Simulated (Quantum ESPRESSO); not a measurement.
## Energy-loss spectra of AlAs at finite momentum

What would EELS show for AlAs at finite q?

Main program and level: Quantum ESPRESSO 7.5; DFT, PBE, plane waves with norm-conserving potentials (PseudoDojo 0.4.1), scalar-relativistic, Liouville-Lanczos linear response at finite momentum transfer.

## (1) The structure

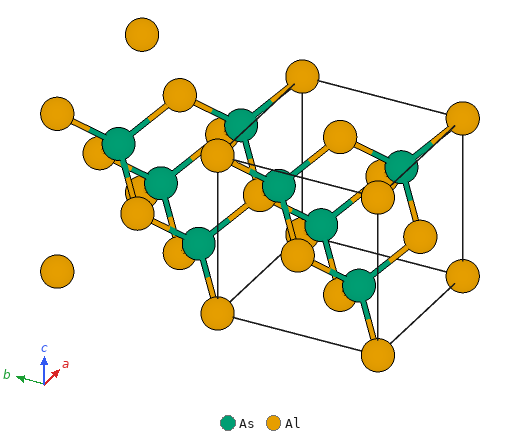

The starting structure, seen from a free direction (arsenic teal, aluminium orange). 1×2×1 cells are drawn. This picture shows the conventional cell, with its axes. Bonds to atoms that aren't drawn are left out. Some periodic images of atoms are drawn too.

## (2) Ground state

First the ground state: is it a metal or has it a gap?

This step: DFT, PBE, plane waves with norm-conserving potentials (PseudoDojo 0.4.1), scalar-relativistic, ground state (Quantum ESPRESSO 7.5).

Input file scf.in:

```
&control
  calculation = 'scf'
  prefix = 'x'
  outdir = './tmp'
  pseudo_dir = './'
  verbosity = 'high'
/
&system
  ibrav = 0
  nat = 2
  ntyp = 2
  ecutwfc = 70
  occupations = 'smearing'
  smearing = 'fd'
  degauss = 0.003675
  nbnd = 13
/
&electrons
  conv_thr = 1e-09
  electron_maxstep = 100
/
ATOMIC_SPECIES
  As 1.0 As.upf
  Al 1.0 Al.upf
CELL_PARAMETERS angstrom
  0.000000000000 2.830400000000 2.830400000000
  2.830400000000 0.000000000000 2.830400000000
  2.830400000000 2.830400000000 0.000000000000
ATOMIC_POSITIONS crystal
  As 0.750000000000 0.750000000000 0.750000000000
  Al 0.000000000000 0.000000000000 0.000000000000
K_POINTS automatic
  9 9 9 0 0 0
```

Run with:

```sh
> mpirun -n 4 pw.x -nk 4 -in scf.in
```

The program printed:

```text
for quantum simulation of materials; please cite

     using ibrav=0 with symmetry is DISCOURAGED, use correct ibrav instead

     G-vector sticks info
     --------------------
     sticks:   dense  smooth     PW     G-vecs:    dense   smooth      PW
     Sum        1111    1111    313                24213    24213    3839

     Using Slab Decomposition

     bravais-lattice index     =            0
     lattice parameter (alat)  =       7.5642  a.u.
[...]
hartree contribution      =      74.89002886 Ry
     xc contribution           =     -49.70169507 Ry
     ewald contribution        =    -107.03872604 Ry

     convergence has been achieved in   8 iterations

     XML data file, charge density, pseudopotentials, collected wavefunctions

                                        0.00s GPU  (     318 calls)

=------------------------------------------------------------------------------=
   JOB DONE.
=------------------------------------------------------------------------------=
[key lines of the parts left out:]
!    total energy              =    -216.83182806 Ry
the Fermi energy is     7.2506 ev
```

It took 8.3 s on 4 MPI ranks of Arm Neoverse V1, shared host; peak memory 0.07 GiB.

Numbers from this step:

```
total energy           : -216.8 Ry
gap on the k-mesh      : 1.509 eV
direct gap on the mesh : 2.045 eV
```

There is a gap, 1.51 eV on this mesh (points off the mesh can give less).

## (3) Ground state with the final occupations

The ground state once more, with the occupations that the first run showed to fit.

scf.in, as its differences from that of step 2:

```diff
@@ -12,6 +12,3 @@
   ecutwfc = 70
-  occupations = 'smearing'
-  smearing = 'fd'
-  degauss = 0.003675
-  nbnd = 13
+  occupations = 'fixed'
 /
```

Run with:

```sh
> mpirun -n 4 pw.x -nk 4 -in scf.in
```

The program printed:

```text
[banner, memory and clock lines left out]

     using ibrav=0 with symmetry is DISCOURAGED, use correct ibrav instead

     G-vector sticks info

     bravais-lattice index     =            0
     lattice parameter (alat)  =       7.5642  a.u.
     unit-cell volume          =     306.0343 (a.u.)^3
     number of atoms/cell      =            2
     number of atomic types    =            2
     number of electrons       =        18.00
     number of Kohn-Sham states=            9
[...]
!    total energy              =    -216.83182806 Ry
     estimated scf accuracy    <          1.1E-10 Ry

     The total energy is the sum of the following terms:
     one-electron contribution =    -134.98154049 Ry
     hartree contribution      =      74.89013345 Ry
     xc contribution           =     -49.70169498 Ry
     ewald contribution        =    -107.03872604 Ry

     convergence has been achieved in   8 iterations

     XML data file, charge density, pseudopotentials, collected wavefunctions

                                        0.00s GPU  (     333 calls)
```

It took 6.5 s on 4 MPI ranks; peak memory 0.07 GiB; 26 s of CPU time.

## (4) Loss function, TDDFT

At finite momentum transfer the loss function −Im 1/ε shows plasmons and single-particle transitions.

This step: DFT, PBE, plane waves with norm-conserving potentials (PseudoDojo 0.4.1), scalar-relativistic, Liouville-Lanczos linear response at finite momentum transfer (Quantum ESPRESSO 7.5).

Input file eels.in:

```
&lr_input
  prefix = 'x'
  outdir = './tmp'
  restart = .false.
/
&lr_control
  calculator = 'lanczos'
  itermax = 400
  q1 = 0.09556
  q2 = 0.0
  q3 = 0.0
  approximation = 'TDDFT'
  pseudo_hermitian = .true.
/
```

Input file spectrum.in:

```
&lr_input
  prefix = 'x'
  outdir = './tmp'
  eels = .true.
  itermax0 = 400
  itermax = 20000
  extrapolation = 'osc'
  epsil = 0.03675
  units = 1
  start = 0.0
  end = 40
  increment = 0.08
/
```

Run with:

```sh
> mpirun -n 4 turbo_eels.x -nk 4 -in eels.in
> turbo_spectrum.x -in spectrum.in
```

The program printed:

```text
[banner, memory and clock lines left out]

     IMPORTANT: XC functional enforced from input :
     Exchange-correlation= PBE
                           (   1   4   3   4   0   0   0)
     Any further DFT definition will be discarded

     G-vector sticks info

     I. Timrov, N. Vast, R. Gebauer, and S. Baroni,
     Electron energy loss and inelastic x-ray scattering cross sections
     from time-dependent density-functional perturbation theory
     Phys. Rev. B 88, 064301 (2013); ibid. 91, 139901 (2015).

     I. Timrov, N. Vast, R. Gebauer, and S. Baroni,
     to time-dependent density-functional perturbation theory
     Comp. Phys. Commun. 196, 460 (2015).

     O. Motornyi, N. Vast, I. Timrov, O. Baseggio, S. Baroni, and A. Dal Corso
     Electron energy loss spectroscopy of bulk gold with ultrasoft
     pseudopotentials and the Liouville-Lanczos method
     Phys. Rev. B  102, 035156 (2020).

     Using the TDDFT approximation

     Transferred momentum: q = (   0.09556   0.00000   0.00000  ) in units 2*pi/a

     G-vector sticks info

     bravais-lattice index     =            0
     lattice parameter (alat)  =       7.5642  a.u.
     unit-cell volume          =     306.0343 (a.u.)^3
     number of atoms/cell      =            2
     number of atomic types    =            2
     number of electrons       =        18.00
     number of Kohn-Sham states=            9
     kinetic-energy cutoff     =      70.0000  Ry
     charge density cutoff     =     280.0000  Ry
     Exchange-correlation= PBE
                           (   1   4   3   4   0   0   0)

     celldm(1)=   7.564177  celldm(2)=   0.000000  celldm(3)=   0.000000
     celldm(4)=   0.000000  celldm(5)=   0.000000  celldm(6)=   0.000000

     crystal axes: (cart. coord. in units of alat)
               a(1) = (   0.000000   0.707107   0.707107 )
               a(2) = (   0.707107   0.000000   0.707107 )
               a(3) = (   0.707107   0.707107   0.000000 )

     reciprocal axes: (cart. coord. in units 2 pi/alat)
               b(1) = ( -0.707107  0.707107  0.707107 )
               b(2) = (  0.707107 -0.707107  0.707107 )
               b(3) = (  0.707107  0.707107 -0.707107 )

     ./As.upf
     Pseudo is Norm-conserving + core correction, Zval = 15.0
     Generated using ONCVPSP code by D. R. Hamann
     Using radial grid of 1358 points,  6 beta functions with:
                l(1) =   0
                l(2) =   0
                l(3) =   1
                l(4) =   1
                l(5) =   2
                l(6) =   2

     ./Al.upf
     Pseudo is Norm-conserving + core correction, Zval =  3.0
     Generated using ONCVPSP code by D. R. Hamann
     Using radial grid of 1876 points,  6 beta functions with:
                l(1) =   0
                l(2) =   0
                l(3) =   1
                l(4) =   1
                l(5) =   2
                l(6) =   2

     atomic species   valence    mass     pseudopotential
     As               15.00     1.00000     As( 1.00)
     Al                3.00     1.00000     Al( 1.00)

     24 Sym. Ops. (no inversion) found

   Cartesian axes

     site n.     atom                  positions (alat units)
         1        As     tau(   1) = (   1.0606602   1.0606602   1.0606602  )
         2        Al     tau(   2) = (   0.0000000   0.0000000   0.0000000  )

     number of k points=   450

     Number of k-points >= 100: set verbosity='high' to print them.

     Dense  grid:    24213 G-vectors     FFT dimensions: (  45,  45,  45)

     The potential is recalculated from file :

     Starting wfcs are   13 atomic wfcs

     Band Structure Calculation
     Davidson diagonalization with overlap

     ethr =  1.00E-11,  avg # of iterations = 14.0

     End of band structure calculation

     Number of k-points >= 100: set verbosity='high' to print the bands.

     highest occupied level (ev):     6.4999

     XML data file, pseudopotentials, collected wavefunctions

     bravais-lattice index     =            0
     lattice parameter (a_0)   =       7.5642  a.u.
     unit-cell volume          =     306.0343 (a.u.)^3
     number of atoms/cell      =            2
     number of atomic types    =            2
     kinetic-energy cut-off    =      70.0000  Ry
     charge density cut-off    =     280.0000  Ry
     Exchange-correlation= PBE
                           (   1   4   3   4   0   0   0)

     celldm(1)=    7.56418  celldm(2)=    0.00000  celldm(3)=    0.00000
     celldm(4)=    0.00000  celldm(5)=    0.00000  celldm(6)=    0.00000

     crystal axes: (cart. coord. in units of a_0)
               a(1) = (  0.0000  0.7071  0.7071 )
               a(2) = (  0.7071  0.0000  0.7071 )
               a(3) = (  0.7071  0.7071  0.0000 )

     reciprocal axes: (cart. coord. in units 2 pi/a_0)
               b(1) = ( -0.7071  0.7071  0.7071 )
               b(2) = (  0.7071 -0.7071  0.7071 )
               b(3) = (  0.7071  0.7071 -0.7071 )

     Atoms inside the unit cell:

   Cartesian axes

     site n.  atom      mass           positions (a_0 units)
        1     As      1.0000   tau( 1) = (    1.06066    1.06066    1.06066  )
        2     Al      1.0000   tau( 2) = (    0.00000    0.00000    0.00000  )

      4 Sym.Ops. (no q -> -q+G )

                                    s                        frac. trans.

      isym =  1     identity

 cryst.   s( 1) = (     1          0          0      )
                  (     0          1          0      )
                  (     0          0          1      )

 cart.    s( 1) = (  1.0000000 -0.0000000  0.0000000 )
                  ( -0.0000000  1.0000000  0.0000000 )
                  ( -0.0000000  0.0000000  1.0000000 )

 cryst.   s( 2) = (    -1          0          0      )
                  (    -1          0          1      )
                  (    -1          1          0      )

 cart.    s( 2) = (  1.0000000  0.0000000 -0.0000000 )
                  ( -0.0000000 -1.0000000 -0.0000000 )
                  ( -0.0000000 -0.0000000 -1.0000000 )

 cryst.   s( 3) = (    -1          0          0      )
                  (    -1          1          0      )
                  (    -1          0          1      )

 cart.    s( 3) = (  1.0000000 -0.0000000  0.0000000 )
                  ( -0.0000000 -0.0000000 -1.0000000 )
                  ( -0.0000000 -1.0000000 -0.0000000 )

 cryst.   s( 4) = (     1          0          0      )
                  (     0          0          1      )
                  (     0          1          0      )

 cart.    s( 4) = (  1.0000000  0.0000000 -0.0000000 )
                  ( -0.0000000  0.0000000  1.0000000 )
                  ( -0.0000000  1.0000000  0.0000000 )

     G cutoff =  405.8090  (  24213 G-vectors)     FFT grid: ( 45, 45, 45)
     number of k points=   450
                       cart. coord. in units 2pi/a_0
        k(    1) = (   0.0000000   0.0000000   0.0000000), wk =   0.0027435
        k(    2) = (   0.0955600   0.0000000   0.0000000), wk =   0.0000000
        k(    3) = (   0.0785674   0.0785674  -0.0785674), wk =   0.0054870
        k(    4) = (   0.1741274   0.0785674  -0.0785674), wk =   0.0000000
        k(    5) = (   0.1571348   0.1571348  -0.1571348), wk =   0.0054870
        k(    6) = (   0.2526948   0.1571348  -0.1571348), wk =   0.0000000
        k(    7) = (   0.2357023   0.2357023  -0.2357023), wk =   0.0054870
        k(    8) = (   0.3312623   0.2357023  -0.2357023), wk =   0.0000000
        k(    9) = (   0.3142697   0.3142697  -0.3142697), wk =   0.0054870
        k(   10) = (   0.4098297   0.3142697  -0.3142697), wk =   0.0000000
        k(   11) = (   0.1571348   0.0000000  -0.0000000), wk =   0.0027435
        k(   12) = (   0.2526948   0.0000000  -0.0000000), wk =   0.0000000
        k(   13) = (   0.2357023   0.0785674  -0.0785674), wk =   0.0054870
        k(   14) = (   0.3312623   0.0785674  -0.0785674), wk =   0.0000000
        k(   15) = (   0.3142697   0.1571348  -0.1571348), wk =   0.0054870
        k(   16) = (   0.4098297   0.1571348  -0.1571348), wk =   0.0000000
[...]
k(  443) = (   0.3928371   0.7071068   0.0785674), wk =   0.0109739
        k(  444) = (   0.4883971   0.7071068   0.0785674), wk =   0.0000000
        k(  445) = (   0.7071068  -0.0785674  -0.3928371), wk =   0.0109739
        k(  446) = (   0.8026668  -0.0785674  -0.3928371), wk =   0.0000000
        k(  447) = (  -0.7071068   0.0785674  -0.3928371), wk =   0.0109739
        k(  448) = (  -0.6115468   0.0785674  -0.3928371), wk =   0.0000000
        k(  449) = (   0.0785674  -0.3928371  -0.7071068), wk =   0.0109739
        k(  450) = (   0.1741274  -0.3928371  -0.7071068), wk =   0.0000000

     ./As.upf
     Pseudo is Norm-conserving + core correction, Zval = 15.0
     Generated using ONCVPSP code by D. R. Hamann
     Using radial grid of 1358 points,  6 beta functions with:
                l(1) =   0
                l(2) =   0
                l(3) =   1
                l(4) =   1
                l(5) =   2
                l(6) =   2

     ./Al.upf
     Pseudo is Norm-conserving + core correction, Zval =  3.0
     Generated using ONCVPSP code by D. R. Hamann
     Using radial grid of 1876 points,  6 beta functions with:
                l(1) =   0
                l(2) =   0
                l(3) =   1
                l(4) =   1
                l(5) =   2
                l(6) =   2

     LANCZOS LINEAR-RESPONSE SPECTRUM CALCULATION

     Using the pseudo-Hermitian Lanczos algorithm

     Number of Lanczos iterations =    400

     Lanczos iteration:      1
     alpha(00000001)=  0.000000
     beta (00000001)=  0.361653
     gamma(00000001)=  0.361653
     z1=       1  0.000000000000000E+00  0.000000000000000E+00

     Lanczos iteration:      2
     alpha(00000002)=  0.000000
     beta (00000002)= 22.667488
     gamma(00000002)= 22.667488
     z1=       1  0.159547247516635E-01 -0.355256964330954E-11

     Lanczos iteration:      3
     alpha(00000003)=  0.000000
     beta (00000003)= 28.009962
     gamma(00000003)= 28.009962
     z1=       1  0.000000000000000E+00  0.000000000000000E+00

     Lanczos iteration:      4
     alpha(00000004)=  0.000000
     beta (00000004)= 36.897411
     gamma(00000004)= 36.897411
     z1=       1 -0.121117241840211E-01  0.273993424651162E-11

     Lanczos iteration:      5
     alpha(00000005)=  0.000000
     beta (00000005)= 42.346927
     gamma(00000005)= 42.346927
     z1=       1  0.000000000000000E+00  0.000000000000000E+00

     Lanczos iteration:      6
     alpha(00000006)=  0.000000
     beta (00000006)= 38.921744
     gamma(00000006)= 38.921744
     z1=       1  0.131775780208723E-01 -0.233033423708664E-11

     Lanczos iteration:      7
     alpha(00000007)=  0.000000
     beta (00000007)= 35.878743
     gamma(00000007)= 35.878743
     z1=       1  0.000000000000000E+00  0.000000000000000E+00

     Lanczos iteration:      8
     alpha(00000008)=  0.000000
     beta (00000008)= 31.962342
     gamma(00000008)= 31.962342
     z1=       1 -0.147922503379269E-01  0.163052334125791E-11

     Lanczos iteration:      9
     alpha(00000009)=  0.000000
     beta (00000009)= 34.663298
     gamma(00000009)= 34.663298
     z1=       1  0.000000000000000E+00  0.000000000000000E+00

     Lanczos iteration:     10
     alpha(00000010)=  0.000000
     beta (00000010)= 32.615948
     gamma(00000010)= 32.615948
     z1=       1  0.157207818924341E-01 -0.790377404645546E-12

[... 380 further cycles ...]
     Lanczos iteration:    391
     alpha(00000391)=  0.000000
     beta (00000391)= 35.859665
     gamma(00000391)= 35.859665
     z1=       1  0.000000000000000E+00  0.000000000000000E+00

     Lanczos iteration:    392
     alpha(00000392)=  0.000000
     beta (00000392)= 36.030075
     gamma(00000392)= 36.030075
     z1=       1 -0.144366924166188E-02 -0.118098750044723E-10

     Lanczos iteration:    393
     alpha(00000393)=  0.000000
     beta (00000393)= 35.915468
     gamma(00000393)= 35.915468
     z1=       1  0.000000000000000E+00  0.000000000000000E+00

     Lanczos iteration:    394
     alpha(00000394)=  0.000000
     beta (00000394)= 36.068190
     gamma(00000394)= 36.068190
     z1=       1  0.143755634858682E-02  0.117892318679530E-10

     Lanczos iteration:    395
     alpha(00000395)=  0.000000
     beta (00000395)= 35.912036
     gamma(00000395)= 35.912036
     z1=       1  0.000000000000000E+00  0.000000000000000E+00

     Lanczos iteration:    396
     alpha(00000396)=  0.000000
     beta (00000396)= 36.113128
     gamma(00000396)= 36.113128
     z1=       1 -0.142955151942061E-02 -0.121203470803517E-10

     Lanczos iteration:    397
     alpha(00000397)=  0.000000
     beta (00000397)= 35.977123
     gamma(00000397)= 35.977123
     z1=       1  0.000000000000000E+00  0.000000000000000E+00

     Lanczos iteration:    398
     alpha(00000398)=  0.000000
     beta (00000398)= 36.078586
     gamma(00000398)= 36.078586
     z1=       1  0.142553119343256E-02  0.125617240361769E-10

     Lanczos iteration:    399
     alpha(00000399)=  0.000000
     beta (00000399)= 35.873848
     gamma(00000399)= 35.873848
     z1=       1  0.000000000000000E+00  0.000000000000000E+00

     Lanczos iteration:    400
     alpha(00000400)=  0.000000
     beta (00000400)= 36.115498
     gamma(00000400)= 36.115498
     z1=       1 -0.141599290635895E-02 -0.130441943471460E-10
     End of Lanczos iterations

     Finished linear response calculation...

                                        0.00s GPU  (     200 calls)
                                        0.00s GPU  (   11400 calls)

     US routines

     EELS routines
                                        0.00s GPU  (     200 calls)
```

Wall time 14 min (4 MPI ranks); peak memory 0.33 GiB; 56 min of CPU time.

Read-outs, printed or worked out from the files:

| Item | Value |
| --- | --- |
| f-sum rule violated by | 61.89 % |
| centre of weight of the strongest loss peak in the window | 15.82 eV |

The loss function −Im 1/ε(q,E), q = 0.15 Å⁻¹ has structure finer than the step of the table below, so its rows give means over 5 eV, whole bins alone (the curve runs from 0 to 40 eV). Peaks (eV: height): 15.8: 3.05.

|q| = 0.15 Å⁻¹. The momentum lies along (1.00, 0.00, 0.00). The loss function −Im 1/ε(q,E), q = 0.15 Å⁻¹ by energy loss; means over each step:

```
energy loss (eV)  loss function −Im 1/ε(q,E), q = 0.15 Å⁻¹
               5                                    0.0776
              10                                     0.417
              15                                      2.28
              20                                     0.885
              25                                     0.200
              30                                    0.0513
              35                                    0.0330
```

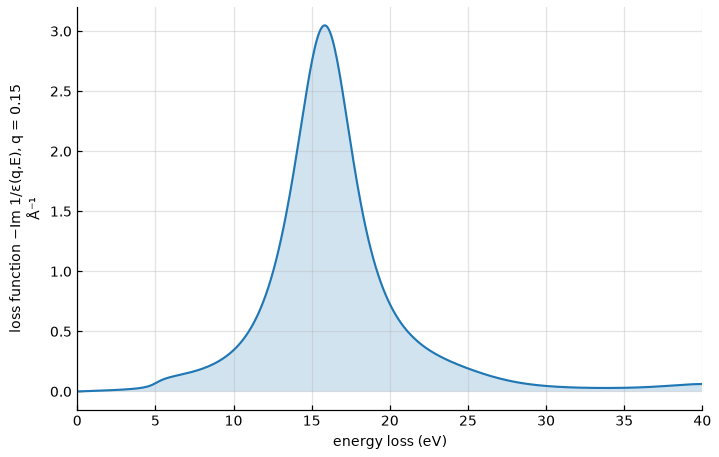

Loss function −Im 1/ε(q,E), q = 0.15 Å⁻¹, plotted against energy loss.

[end of part 1 of 2]

[Machine, clock, banner and «Message from routine» lines are left out of the logs.]

[Logs are printed without paths, hosts, clocks, repeated set-up lines and the standing remarks that a program may print on its own settings, such as how far it seeks lower states.]

[Hosts, paths, dates, database ids (printed as entryN), source tags and the programs' standing remarks are cut or masked in the printed files.]
